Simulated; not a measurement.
**Run report: Ti, single-point calculation**

System: Ti (slab, 16 atoms in the cell).
Method: DFT, PBE, plane waves, PAW, PAW set soft_1, no spin polarisation.

The structure derives from an entry of the Crystallography Open Database. Figures and captions count atoms from 1; the log counts them from 0 in places.

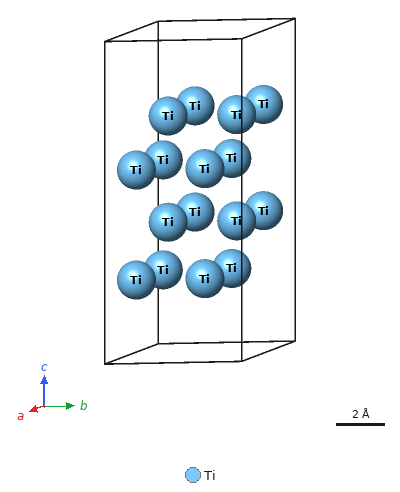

Figure 1. The input geometry (spheres-only view of the cell of the calculation, with the vacuum cut short, seen slightly off an axis).

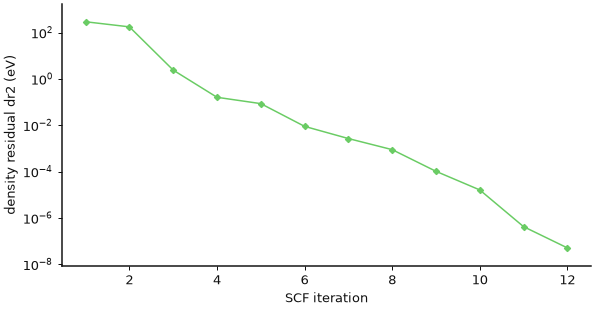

Figure 2. Convergence of the self-consistent field: density residual dr2 against the SCF iteration. The residual falls at every step.

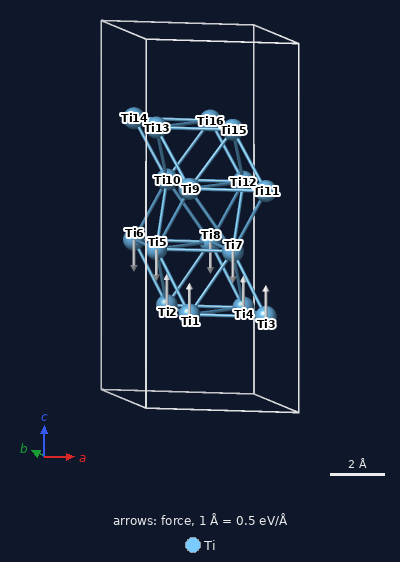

Figure 3. Forces on the atoms as white arrows (ball-and-stick view of the cell of the calculation, with the vacuum cut short, seen slightly off an axis; atoms are numbered from 1 in the order of the input); the smallest are left out. The largest act on Ti1, Ti2, Ti3, Ti4 (0.61 eV/Å); Ti5, Ti6, Ti7, Ti8 (0.60 eV/Å). The geometry is not a stationary point of this energy.

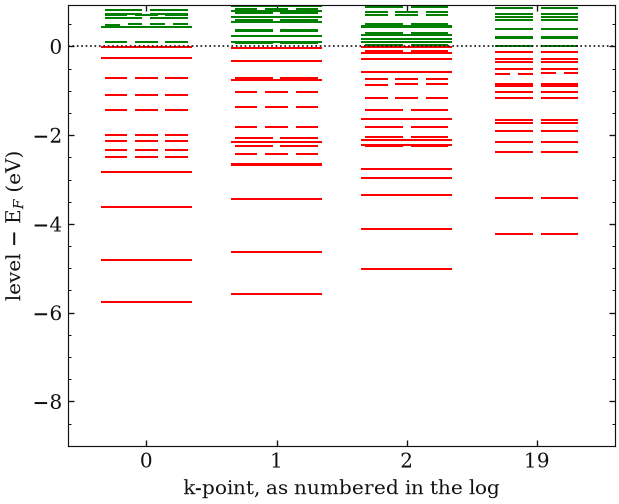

Figure 4. Kohn–Sham levels near the Fermi level (dotted) at the few k-points that the log prints; levels within 0.02 eV of each other stand side by side. The system is metallic on the full mesh.

The input and output of the run follow.

The input:
```yaml
crystal:
  lattice:
    - [5.8763264169, 0.0, 0.0]
    - [-2.9381632085, 5.089047958, 0.0]
    - [0.0, 0.0, 23.9042080978]
  atoms:
    - { symbol: Ti, position: [0.3333333333, 0.1666666667, 0.167334554] }
    - { symbol: Ti, position: [0.3333333333, 0.6666666667, 0.167334554] }
    - { symbol: Ti, position: [0.8333333333, 0.1666666667, 0.167334554] }
    - { symbol: Ti, position: [0.8333333333, 0.6666666667, 0.167334554] }
    - { symbol: Ti, position: [0.1666666667, 0.3333333333, 0.2646074985] }
    - { symbol: Ti, position: [0.1666666667, 0.8333333333, 0.2646074985] }
    - { symbol: Ti, position: [0.6666666667, 0.3333333333, 0.2646074985] }
    - { symbol: Ti, position: [0.6666666667, 0.8333333333, 0.2646074985] }
    - { symbol: Ti, position: [0.3333333333, 0.1666666667, 0.3656904064] }
    - { symbol: Ti, position: [0.3333333333, 0.6666666667, 0.3656904064] }
    - { symbol: Ti, position: [0.8333333333, 0.1666666667, 0.3656904064] }
    - { symbol: Ti, position: [0.8333333333, 0.6666666667, 0.3656904064] }
    - { symbol: Ti, position: [0.1666666667, 0.3333333333, 0.4561626996] }
    - { symbol: Ti, position: [0.1666666667, 0.8333333333, 0.4561626996] }
    - { symbol: Ti, position: [0.6666666667, 0.3333333333, 0.4561626996] }
    - { symbol: Ti, position: [0.6666666667, 0.8333333333, 0.4561626996] }
  symmetry: { detect: false }
basis:
  ecutrho_ratio: 6
kpoints:
  mp_grid: { grid: [6, 6, 1] }
hamiltonian:
  xc: pbe
  pseudopotentials: { kind: paw, paw: { folder: soft_1 } }
scf:
  occupations: { method: gaussian, width: 0.1 }
output:
  forces: true
  eigenvalues: true
efield:
  axis: 3
  dipole_correction: true
  ramp_width: 0.04
```

Command:
```bash
dft run input.yaml --threads 4 --pin off --max-ram 12288MiB --backend cpu --events-out ev --progress --plain --runs-dir out
```

Log:
```
Engine: dft, aarch64-unknown-linux-gnu
Pseudopotentials: kind: paw
Pseudopotential: Ti, paw, valence charge 12, recommended cutoff 420 eV (normal), [file]
Functional definition: PBE
  parameter kappa = 0.804
  parameter beta = 0.06672455060314922
  exchange = pbe_x(kappa = kappa, mu = beta*pi^2/3)
  correlation = pbe_c(beta = beta)
Crystal: 16 atoms, lattice volume = 714.853 Å³
Basis set: ecut = 420 eV, 13927 PW (Γ), exchange–correlation on 100×100×400 points (8 copies of the dense FFT grid, shifted against one another)
Bands: 116, of which v1, the nominal top of the filled ones, is band 96 counted from 1 (95 counted from 0)
Symmetry: 1 space group operations
k-points: 20 of 36 (time reversal used)
Non-local potential: Ti, projectors of the file, l = 0: 3, l = 1: 2, l = 2: 3, l = 3: 1
PAW form: soft (Blöchl's): semilocal exchange-correlation on the pseudo side does not see the compensation charge
PAW one-centre angular grid: Ti, 590 points (default); XC on 64 Gauss nodes
Initial density: superposition of atomic densities (neutral atoms: chi_scale 0, normalization atom)
Initial wavefunctions: pseudopotential atomic-orbital guess
Functional: x = pbe(κ = 0.804, μ = 0.2195149727645171), c = pbe(β = 0.06672455060314922)
SCF iter   1: F=—  HF=-40001.090145 eV  |F-HF|=—  |Δ(HF+E_count)|=         —  Δρ=5.90e-2  dr2=2.92e2  ethr=3.10e-3  p=-0.000 e·Å  D=-6.83e-9 V/Å  ΔV_dip=0.00 eV  dr2_dipole=4.35e0  V_vac-E_F(+/−)=7.91/7.91 eV  ⟨swp⟩=9.3  Hψ=10413  notcnv=0
efield: sawtooth ramp at fractional position 0.7917 (placed from the atoms, in the widest stretch of the axis that holds none; the zero of the levels goes with the place), width 0.0400; the density the first Hamiltonian is built on has a dipole p = -0.000 e·Å; the dipole correction subtracts the counter field D = -6.83e-9 V/Å, which shifts the + side's vacuum level by +0.00 eV against the − side's; the planar-averaged density in the ramp window peaks in size at 9.2e-8 e/Å³
preconditioner: auto → LDOS  [metal: Δε(μ)=0.035 eV  Ē_g=2.657 eV  σ=0.100 eV  W_gap=0.19  n_scr=112 (ndim 8)  ℏωp=11.1 eV  f_vac=0.524  D(μ)=26.74/eV (n_scr^D=228)  β→1.0]
SCF iter   2: F=—  HF=-39994.422350 eV  |F-HF|=—  |Δ(HF+E_count)|=    6.67e0  Δρ=4.48e-2  dr2=1.76e2  ethr=3.10e-3  p=-0.105 e·Å  D=-2.67e-2 V/Å  ΔV_dip=0.64 eV  dr2_dipole=9.83e0  V_vac-E_F(+/−)=3.19/2.55 eV  ⟨swp⟩=5.8  Hψ=6924  notcnv=0  defer=120
SCF iter   3: F=—  HF=-39987.286629 eV  |F-HF|=—  |Δ(HF+E_count)|=    7.14e0  Δρ=7.65e-3  dr2=2.40e0  ethr=3.10e-3  p=-0.008 e·Å  D=-2.14e-3 V/Å  ΔV_dip=0.05 eV  dr2_dipole=4.13e-1  V_vac-E_F(+/−)=5.15/5.10 eV  ⟨swp⟩=4.0  Hψ=5580  notcnv=0  defer=122
SCF iter   4: F=—  HF=-39987.163779 eV  |F-HF|=—  |Δ(HF+E_count)|=   1.23e-1  Δρ=3.60e-3  dr2=1.61e-1  ethr=1.25e-3  p=-0.004 e·Å  D=-9.88e-4 V/Å  ΔV_dip=0.02 eV  dr2_dipole=1.31e-3  V_vac-E_F(+/−)=4.79/4.77 eV  ⟨swp⟩=2.4  Hψ=3062  notcnv=0  defer=122
SCF iter   5: F=—  HF=-39987.172555 eV  |F-HF|=—  |Δ(HF+E_count)|=   8.78e-3  Δρ=1.96e-3  dr2=8.58e-2  ethr=8.37e-5  p=0.011 e·Å  D=2.67e-3 V/Å  ΔV_dip=-0.06 eV  dr2_dipole=1.08e-2  V_vac-E_F(+/−)=4.56/4.63 eV  ⟨swp⟩=4.5  Hψ=4441  notcnv=0  defer=44
SCF iter   6: F=—  HF=-39987.168378 eV  |F-HF|=—  |Δ(HF+E_count)|=   4.18e-3  Δρ=4.35e-4  dr2=8.96e-3  ethr=4.47e-5  p=0.014 e·Å  D=3.59e-3 V/Å  ΔV_dip=-0.09 eV  dr2_dipole=3.80e-3  V_vac-E_F(+/−)=4.50/4.59 eV  ⟨swp⟩=2.2  Hψ=2909  notcnv=0  defer=44
SCF iter   7: F=—  HF=-39987.169234 eV  |F-HF|=—  |Δ(HF+E_count)|=   8.57e-4  Δρ=3.47e-4  dr2=2.67e-3  ethr=4.67e-6  p=0.012 e·Å  D=3.13e-3 V/Å  ΔV_dip=-0.07 eV  dr2_dipole=2.97e-5  V_vac-E_F(+/−)=4.46/4.54 eV  ⟨swp⟩=2.0  Hψ=2889  notcnv=0  defer=44
SCF iter   8: F=—  HF=-39987.169081 eV  |F-HF|=—  |Δ(HF+E_count)|=   1.53e-4  Δρ=1.34e-4  dr2=8.87e-4  ethr=1.39e-6  p=0.013 e·Å  D=3.24e-3 V/Å  ΔV_dip=-0.08 eV  dr2_dipole=3.45e-4  V_vac-E_F(+/−)=4.44/4.52 eV  ⟨swp⟩=2.0  Hψ=2944  notcnv=0  defer=44
SCF iter   9: F=—  HF=-39987.169109 eV  |F-HF|=—  |Δ(HF+E_count)|=   2.79e-5  Δρ=5.20e-5  dr2=1.03e-4  ethr=4.62e-7  p=0.013 e·Å  D=3.31e-3 V/Å  ΔV_dip=-0.08 eV  dr2_dipole=4.52e-5  V_vac-E_F(+/−)=4.43/4.51 eV  ⟨swp⟩=2.0  Hψ=2505  notcnv=0  defer=44
SCF iter  10: F=—  HF=-39987.169083 eV  |F-HF|=—  |Δ(HF+E_count)|=   2.67e-5  Δρ=1.85e-5  dr2=1.62e-5  ethr=5.36e-8  p=0.013 e·Å  D=3.32e-3 V/Å  ΔV_dip=-0.08 eV  dr2_dipole=6.69e-6  V_vac-E_F(+/−)=4.43/4.51 eV  ⟨swp⟩=2.3  Hψ=2927  notcnv=0  defer=44
SCF iter  11: F=—  HF=-39987.169331 eV  |F-HF|=—  |Δ(HF+E_count)|=   2.48e-4  Δρ=5.42e-6  dr2=4.22e-7  ethr=8.45e-9  p=0.013 e·Å  D=3.32e-3 V/Å  ΔV_dip=-0.08 eV  dr2_dipole=2.42e-8  V_vac-E_F(+/−)=4.43/4.51 eV  ⟨swp⟩=2.1  Hψ=2625  notcnv=0  defer=44
SCF iter  12: F=-39987.169331 eV  HF=-39987.169331 eV  |F-HF|=5.20e-8  |Δ(HF+E_count)|=   1.12e-7  Δρ=2.11e-6  dr2=5.11e-8  ethr=5.21e-11  p=0.013 e·Å  D=3.31e-3 V/Å  ΔV_dip=-0.08 eV  dr2_dipole=4.63e-10  V_vac-E_F(+/−)=4.43/4.51 eV  ⟨swp⟩=21.7  Hψ=11964  notcnv=0
SCF 1 converged in 12 iterations: F = -39987.169331 eV  dr2 = 5.11e-8
  greatest PAW one-centre occupation: 0.999 electrons in one spin orbital (limit 2), on the Ti atom at site 4 (counted from 0), in its partial waves of l = 0
SCF converged after 12 iterations
Free energy (F): -39987.169331 eV
Harris-Foulkes:  -39987.169331 eV  (|F-HF|=5.20e-8)
Internal energy: -39986.988499 eV  (E = F + TS)
E sigma→0 (E₀):  -39987.078915 eV
Entropy (-TS):   -0.180832 eV (-11.302 meV/atom)
Fermi energy:    2.580468 eV
Dipole field:    D = 0.003330 V/Å  (p = 0.013156 e·Å, saw-weighted, corrected)
Work function:   Φ+ = 4.4267 eV   Φ− = 4.5063 eV
Levels:          The Fermi level and band energies are counted from a zero that moves with the ramp; work functions are not
--- Per-component energies (eV) ---
  E_band       = -4587.545295
  E_kinetic    = 4490.232300
  E_local      = -185465.044656  (includes V_loc(G=0)·N_el)
  E_nonlocal   = 970.783867
  E_hartree    = 90257.812659
  E_xc         = -1848.876003
  E_vxc        = -2314.051078  (∫ρ·V_xc dr)
  E_paw        = -16676.068728  (= ΣΔE_a)
  E_vpaw       = -2785.098735  (= ΣTr[D̂ρ^β])
  E_aug_tail   = -0.000220  (compensation charges beyond the density's cutoff)
  E_efield     = 0.000022  (sawtooth field / dipole correction)
  E_vefield    = -0.025942  (∫n·V_field dr)
  E_ewald      = 68284.172260
  E_smearing   = -0.180832  (= −TS)
  E_closure    = 0.000000  (closes the sum)
  Σ components = -39987.169331   (vs F -39987.169331, Δ=0.00e0)
--- Forces (eV/Å), atoms counted from 1 ---
  atom   1  Ti     0.00000902     0.00000488     0.60760298
  atom   2  Ti    -0.00000031     0.00000017     0.60759586
  atom   3  Ti    -0.00000908     0.00000529     0.60760252
  atom   4  Ti     0.00000029    -0.00001031     0.60760292
  atom   5  Ti     0.00000048     0.00001343    -0.60428707
  atom   6  Ti     0.00001184    -0.00000626    -0.60428764
  atom   7  Ti    -0.00000051    -0.00000029    -0.60428989
  atom   8  Ti    -0.00001187    -0.00000679    -0.60428704
  atom   9  Ti    -0.00003041    -0.00001793    -0.00461543
  atom  10  Ti    -0.00000017     0.00000017    -0.00461920
  atom  11  Ti     0.00003054    -0.00001775    -0.00461518
  atom  12  Ti     0.00000023     0.00003544    -0.00461569
  atom  13  Ti    -0.00000020    -0.00001361     0.00126567
  atom  14  Ti    -0.00001181     0.00000677     0.00126569
  atom  15  Ti     0.00000014    -0.00000001     0.00129547
  atom  16  Ti     0.00001174     0.00000695     0.00126563
  max |Σ_I F_I| component: 1.20e-4 eV/Å
--- Band table (eV; the first three rows and the last of 20) ---
  k-point 0: bands = ["-54.3605", "-54.2844", "-54.2844", "-54.2844", "-54.2759", "-54.1893", "-54.1893", "-54.1893", "-54.1534", "-54.0822", "-54.0822", "-54.0822", "-54.0463", "-53.9937", "-53.9937", "-53.9937", "-30.8259", "-30.8084", "-30.8084", "-30.8084", "-30.7654", "-30.7654", "-30.7654", "-30.7534", "-30.7413", "-30.7413", "-30.7413", "-30.6897", "-30.6897", "-30.6897", "-30.5277", "-30.5277", "-30.5277", "-30.4363", "-30.4363", "-30.4363", "-30.4303", "-30.4303", "-30.4303", "-30.4119", "-30.3720", "-30.3720", "-30.3720", "-30.3236", "-30.3236", "-30.3012", "-30.3011", "-30.3011", "-30.2478", "-30.2478", "-30.2457", "-30.2457", "-30.2457", "-30.2081", "-30.2081", "-30.2080", "-30.1536", "-30.1410", "-30.1410", "-30.1377", "-30.1377", "-30.1377", "-30.0511", "-30.0511", "-3.1791", "-2.2404", "-1.0384", "-0.2424", "0.0950", "0.0950", "0.0950", "0.2488", "0.2488", "0.2488", "0.4505", "0.4505", "0.4505", "0.5932", "0.5932", "0.5932", "1.1505", "1.1505", "1.1505", "1.4855", "1.4855", "1.4855", "1.8572", "1.8572", "1.8572", "2.3173", "2.5651", "2.6763", "2.6763", "2.6763", "3.0168", "3.0715", "3.0817", "3.0817", "3.0817", "3.2280", "3.2280", "3.2794", "3.2794", "3.2794", "3.3030", "3.3030", "3.3927", "3.3927", "3.6431", "3.6431", "3.6431", "3.6614", "3.6614", "3.6937", "3.8057", "3.8057"]
  k-point 1: bands = ["-54.3555", "-54.2896", "-54.2844", "-54.2844", "-54.2702", "-54.1952", "-54.1893", "-54.1893", "-54.1487", "-54.0871", "-54.0822", "-54.0822", "-54.0427", "-53.9971", "-53.9937", "-53.9936", "-30.8149", "-30.7915", "-30.7915", "-30.7807", "-30.7497", "-30.7497", "-30.7476", "-30.7424", "-30.7298", "-30.7298", "-30.7252", "-30.6826", "-30.6826", "-30.6823", "-30.5221", "-30.5221", "-30.5186", "-30.4604", "-30.4604", "-30.4288", "-30.4274", "-30.4236", "-30.4222", "-30.4222", "-30.3940", "-30.3940", "-30.3639", "-30.3490", "-30.3312", "-30.2976", "-30.2976", "-30.2959", "-30.2835", "-30.2654", "-30.2654", "-30.2563", "-30.2388", "-30.1988", "-30.1988", "-30.1978", "-30.1781", "-30.1528", "-30.1528", "-30.1481", "-30.1411", "-30.1318", "-30.0785", "-30.0568", "-2.9889", "-2.0571", "-0.8631", "-0.0994", "-0.0762", "0.1549", "0.1620", "0.1620", "0.3408", "0.3408", "0.4251", "0.5255", "0.5255", "0.7543", "0.7649", "0.7649", "1.2177", "1.2177", "1.2232", "1.5441", "1.5578", "1.5578", "1.8332", "1.8670", "1.8670", "2.2541", "2.5333", "2.6567", "2.6567", "2.6796", "2.8232", "2.9174", "2.9174", "2.9406", "2.9426", "3.1296", "3.1843", "3.1843", "3.2324", "3.3280", "3.3342", "3.3776", "3.4166", "3.4220", "3.4220", "3.4807", "3.5054", "3.5470", "3.5914", "3.5914", "3.6055", "3.7024"]
  k-point 2: bands = ["-54.3416", "-54.3036", "-54.2845", "-54.2845", "-54.2546", "-54.2113", "-54.1894", "-54.1894", "-54.1359", "-54.1004", "-54.0823", "-54.0822", "-54.0328", "-54.0065", "-53.9936", "-53.9936", "-30.7853", "-30.7510", "-30.7510", "-30.7327", "-30.7318", "-30.7186", "-30.7186", "-30.7119", "-30.6987", "-30.6987", "-30.6806", "-30.6649", "-30.6649", "-30.6349", "-30.5312", "-30.5312", "-30.4861", "-30.4861", "-30.4782", "-30.4757", "-30.4498", "-30.4498", "-30.4167", "-30.4084", "-30.4042", "-30.3972", "-30.3972", "-30.3520", "-30.3505", "-30.3415", "-30.3191", "-30.3191", "-30.2817", "-30.2817", "-30.2794", "-30.2761", "-30.2550", "-30.2199", "-30.1903", "-30.1903", "-30.1850", "-30.1850", "-30.1753", "-30.1676", "-30.1519", "-30.1386", "-30.1158", "-30.0725", "-2.4461", "-1.5436", "-0.7579", "-0.3850", "-0.1846", "0.3262", "0.3262", "0.3665", "0.4738", "0.5475", "0.5475", "0.7606", "0.7606", "0.9494", "1.1365", "1.1365", "1.4102", "1.4102", "1.4148", "1.7167", "1.7225", "1.7225", "1.8415", "1.8415", "1.8517", "2.0133", "2.2999", "2.4302", "2.4841", "2.4841", "2.5654", "2.6026", "2.6026", "2.6685", "2.7444", "2.8430", "2.8735", "2.8735", "3.0177", "3.0442", "3.0725", "3.0725", "3.2907", "3.2946", "3.2946", "3.3475", "3.3498", "3.3498", "3.4586", "3.4697", "3.5246", "3.5635"]
  k-point 19: bands = ["-54.3226", "-54.3226", "-54.2845", "-54.2845", "-54.2330", "-54.2330", "-54.1894", "-54.1894", "-54.1182", "-54.1182", "-54.0823", "-54.0823", "-54.0196", "-54.0196", "-53.9936", "-53.9936", "-30.7477", "-30.7477", "-30.7266", "-30.7266", "-30.7169", "-30.7169", "-30.7024", "-30.7024", "-30.6782", "-30.6782", "-30.6460", "-30.6460", "-30.5803", "-30.5803", "-30.5596", "-30.5596", "-30.5253", "-30.5253", "-30.5062", "-30.5062", "-30.4520", "-30.4520", "-30.4056", "-30.4056", "-30.3839", "-30.3839", "-30.3803", "-30.3803", "-30.3489", "-30.3489", "-30.3460", "-30.3460", "-30.3106", "-30.3106", "-30.2810", "-30.2810", "-30.2273", "-30.2273", "-30.2083", "-30.2083", "-30.1939", "-30.1939", "-30.1836", "-30.1836", "-30.1537", "-30.1537", "-30.0940", "-30.0940", "-1.6412", "-1.6412", "-0.8297", "-0.8297", "0.1988", "0.1988", "0.4351", "0.4351", "0.6651", "0.6651", "0.8521", "0.8521", "0.9150", "0.9150", "1.4144", "1.4144", "1.5481", "1.5481", "1.6766", "1.6767", "1.7429", "1.7429", "1.9567", "1.9567", "1.9729", "1.9729", "2.0697", "2.0697", "2.2335", "2.2335", "2.2918", "2.2918", "2.4473", "2.4473", "2.5897", "2.5897", "2.7576", "2.7576", "2.7958", "2.7958", "2.9770", "2.9770", "3.1781", "3.1781", "3.2490", "3.2490", "3.3013", "3.3013", "3.4375", "3.4375", "3.6057", "3.6057"]
```

Results in brief:

| quantity | value |
| --- | --- |
| outcome | converged |
| electrons treated | 192 |
| free energy | −39987.1693 eV |
| Fermi energy | 2.580 eV |
| gap on the k-point mesh | none (metallic) |
| largest force (length of the vector) | 0.608 eV/Å |
| hardware | 4 threads of Arm Neoverse N1, 98 GiB of memory available, shared host |
| wall time | 96 s (CPU time 6.2 min) |
| peak memory | 2.5 GiB |

Notes:

Settings chosen away from the usual ones: crystal.symmetry set to {"detect": false}; basis.ecutrho_ratio set to 6; basis.ecutwfc removed.
